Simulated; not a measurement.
# Migration path: V_B in GaBO₃

A B vacancy in GaBO₃ (R3̄c), in a supercell of 80 atoms with charge −3. A path for a B atom between two relaxed sites was found by the nudged elastic band method with five images, the highest of which climbs to the saddle (PBEsol). Points are images; the line only guides the eye.

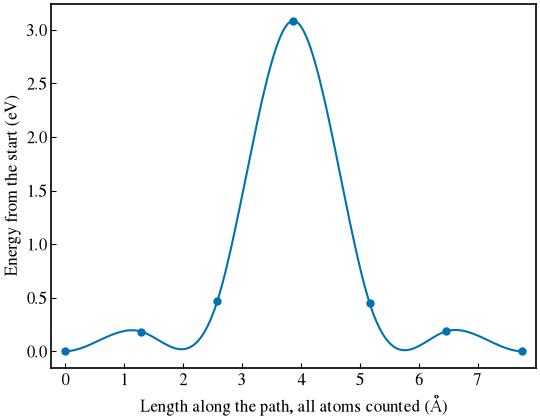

The barrier is 3.08 eV, the same both ways to within 0.01 eV. At the highest image the moving B atom is 1.28 Å from its nearest neighbour, an O atom, against 1.38 Å at the start. With an assumed attempt frequency of 10¹³ per second, that means practically no hops at 300 K. No image-charge correction is applied; it largely cancels along a path at fixed charge. Whether GaBO₃ takes this structure at room conditions isn't tested here.

Values given without a source come from calculations.

Cost of the run (nudged elastic band, PBEsol, Ga16B15O48, 79 atoms, charge -3, k-mesh 1×1×1, cutoff 420 eV): 60 s of wall time on 1 × NVIDIA GB200 (shared by up to 2 runs) with 32 threads of Arm Neoverse V2, shared host.
